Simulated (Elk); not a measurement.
# Density of states of CrAgS₂ by spin

CrAgS₂ in the trigonal space group R3m, a = 3.497 Å and c = 20.481 Å. A PBE+U calculation with U = 3.5 eV on Cr d in Elk (8 × 8 × 8 k-points). Zero is the top of the valence band. The minority spin is drawn downwards.

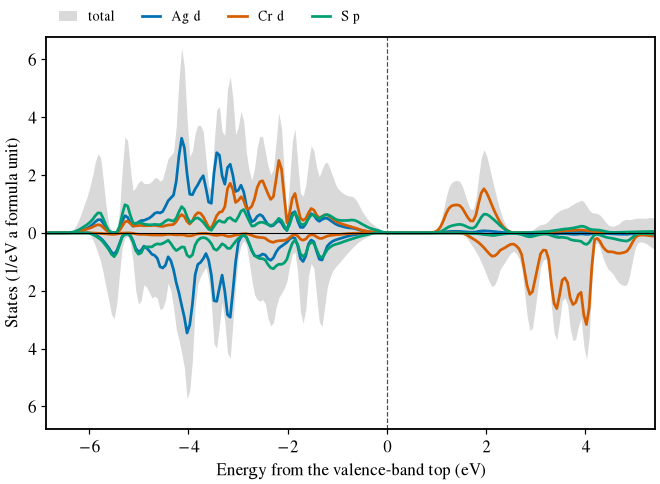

The two spins differ by 3.00 electrons a formula unit: a spin moment of 3.00 μB. No states of either spin lie in the 0.9 eV above zero. How well PBE+U does for the gap depends on U; it often stays below the measured one. Of the few simple magnetic orders tried, parallel moments have the lowest energy. That alone doesn't make CrAgS₂ a ferromagnet, since spirals and orders with longer periods weren't among them. The curves by orbital count only what lies inside spheres round the atoms.

Measured cost: 75 s on 16 threads of Arm Neoverse V1, shared host (Elk, PBE+U, LAPW, spin-polarised, CrAgS2, 4 atoms, k-mesh 8×8×8).
